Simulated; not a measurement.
# Relaxation around As on the Br site in Li₆MgBr₈

As on the Br site in Li₆MgBr₈, a crystal with space group Fm3̄m: neutral, in a supercell of 60 atoms. The atoms were relaxed with PBEsol.

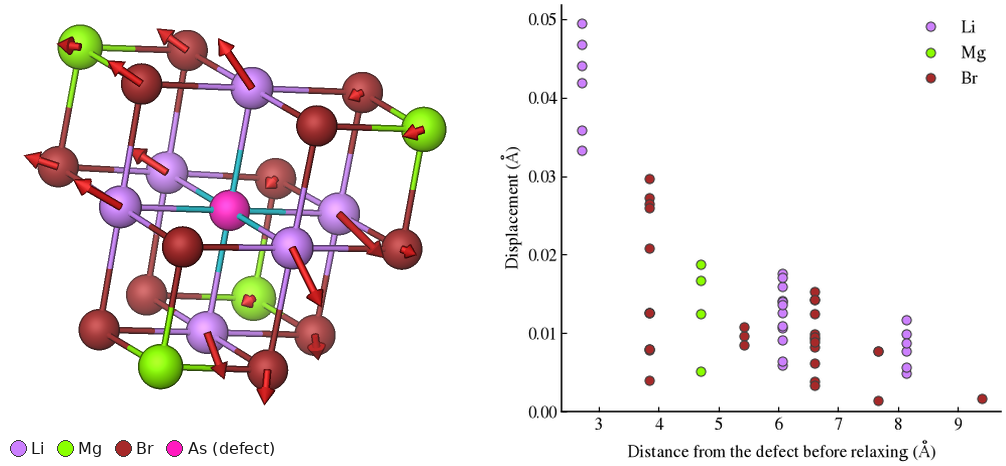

Left: the surroundings of the defect before relaxing, with arrows 30 times as long as the displacements. Right: how far each other atom moves.

The nearest neighbours of the As atom are six Li. Their distance from it grows from 2.71 to 2.74 Å on average. The largest displacement of another atom is 0.05 Å; beyond 5.4 Å, half the shortest distance between a defect and its periodic image, no atom moves by more than 0.02 Å.

The run (relaxation of atoms, PBEsol, Li24Mg4AsBr31, 60 atoms, k-mesh 1×1×1, cutoff 420 eV) took 39 s on 4 threads of Intel Xeon Platinum 8259CL at 2.50GHz (Skylake/Cascade Lake), shared host.
